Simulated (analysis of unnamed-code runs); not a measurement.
# Configuration coordinates: V_O in Al₂O₃

An O vacancy (V_O) in Al₂O₃ (R3̄c), in a supercell of 80 atoms, PBE. The upper curve is the defect before it captures an electron that waits at the conduction-band edge, the lower one after the capture. Points are runs on the straight line between the two relaxed structures, lines harmonic fits.

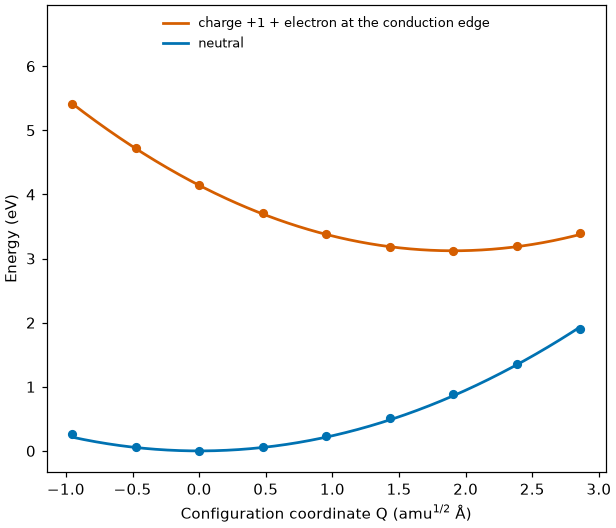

The two minima lie 1.91 amu¹ᐟ² Å apart, and the upper one is 3.12 eV higher. That 3.12 eV is the energy set free when the electron is captured; PBE makes gaps too small as a rule, so the true one is probably larger. The curves stay far apart near the minima, so no thermal barrier can be read off; the rate hangs on how far the vibrational states of the two overlap. The curvatures amount to vibrations of 44 meV below and 48 meV above; with the relaxation energies of 0.89 and 1.03 eV this gives Huang–Rhys factors of 20.0 and 21.3. The diagram follows a single effective mode.

Unless a measurement is named, the values are calculated.

Wall times in the study that this comes from, which may hold more runs than are used here, all on 4 threads of Arm Neoverse V2, shared host:

| run | level | formula | atoms | charge | k-mesh | cutoff | runs | wall time |
| --- | --- | --- | --- | --- | --- | --- | --- | --- |
| relaxation of atoms | PBE | Al32O47 | 79 | 0 | 1×1×1 | 420 eV | 1 | 21 s |
| relaxation of atoms | PBE, spin-polarised | Al32O47 | 79 | +1 | 1×1×1 | 420 eV | 1 | 36 s |
| relaxation of atoms | PBE | Al32O47 | 79 | +2 | 1×1×1 | 420 eV | 1 | 21 s |
| write-host-input (post-processing) | PBE | Al2O3 | 10 | 0 | – | – | 2 | 0.17 to 0.23 s each |
| relaxation of atoms | PBE | Al2O3 | 10 | 0 | 2×2×2 | 420 eV | 1 | 0.98 s |
| SCF, from a saved state | PBE | Al32O47 | 79 | 0 | 1×1×1 | 420 eV | 12 | 2.8 to 6.5 s each |
| SCF and fields at the nuclei, from a saved state | PBE, spin-polarised | Al32O47 | 79 | +1 | 1×1×1 | 420 eV | 1 | 13 s |
| SCF, from a saved state | PBE | Al32O47 | 79 | +2 | 1×1×1 | 420 eV | 1 | 3.9 s |
| SCF and bands | PBE | Al2O3 | 10 | 0 | 2×2×2 | 420 eV | 1 | 2.3 s |
| place-levels (post-processing) | PBE | Al32O47 | 79 | 0 | – | – | 1 | 0.26 s |
| SCF, from a saved state | PBE, spin-polarised | Al32O47 | 79 | +1 | 1×1×1 | 420 eV | 9 | 5.8 to 15 s each |

Each time is that of one step. Some steps read the files of earlier runs, which need not all be listed here.
